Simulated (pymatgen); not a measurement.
# RbAsF₆ seen with X-rays and with neutrons

RbAsF₆, trigonal, space group R3̄ (No. 148), with a = 7.435 Å and c = 7.428 Å (computed by DFT). The two patterns below are simulations from the same structure, for Co Kα radiation (1.7903 Å) and neutrons of 1.594 Å (without magnetic scattering). The axis Q = 4π sin θ/λ doesn’t depend on the wavelength, so lines of the same planes stand at the same place.

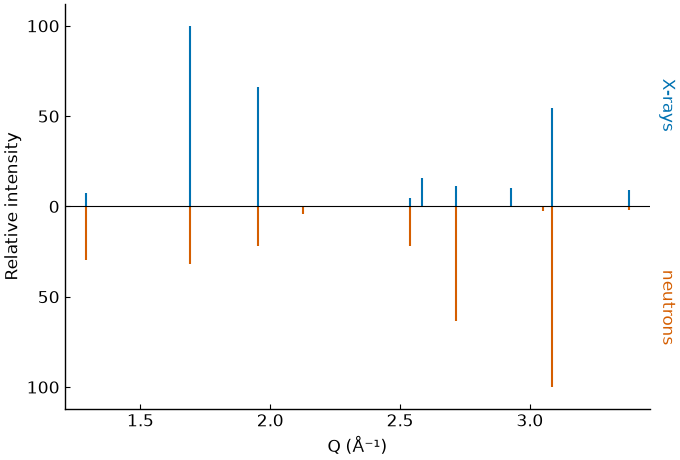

In the range that both cover, (110) (d = 3.717 Å) is the strongest line with X-rays and (122) (d = 2.035 Å) with neutrons. (31̄1) goes from 12 % with X-rays to 63 % with neutrons. (110) goes from 100 % with X-rays to 32 % with neutrons. X-rays scatter from electrons, so Rb with 37 of them outweighs F with 9, and the atoms' scattering falls off towards high Q. Neutrons scatter from nuclei, without such a fall-off, and with scattering lengths that have nothing to do with the number of electrons: 7.1 fm for Rb, 6.6 fm for As and 5.7 fm for F. The X-ray pattern was computed with B factors of 1.0 to 1.4 Å², the neutron pattern with the atoms at rest. Both patterns are scaled to their strongest line in the range shown; lines under about 1 % are missing. The run says nothing on whether this crystal structure is the stable one.

Run times and hardware (pymatgen, RbAsF6), all on 1 thread of Arm Neoverse V2, shared host:

| run | wall time |
| --- | --- |
| X-ray powder pattern | 1.3 s |
| neutron powder pattern | 1.3 s |
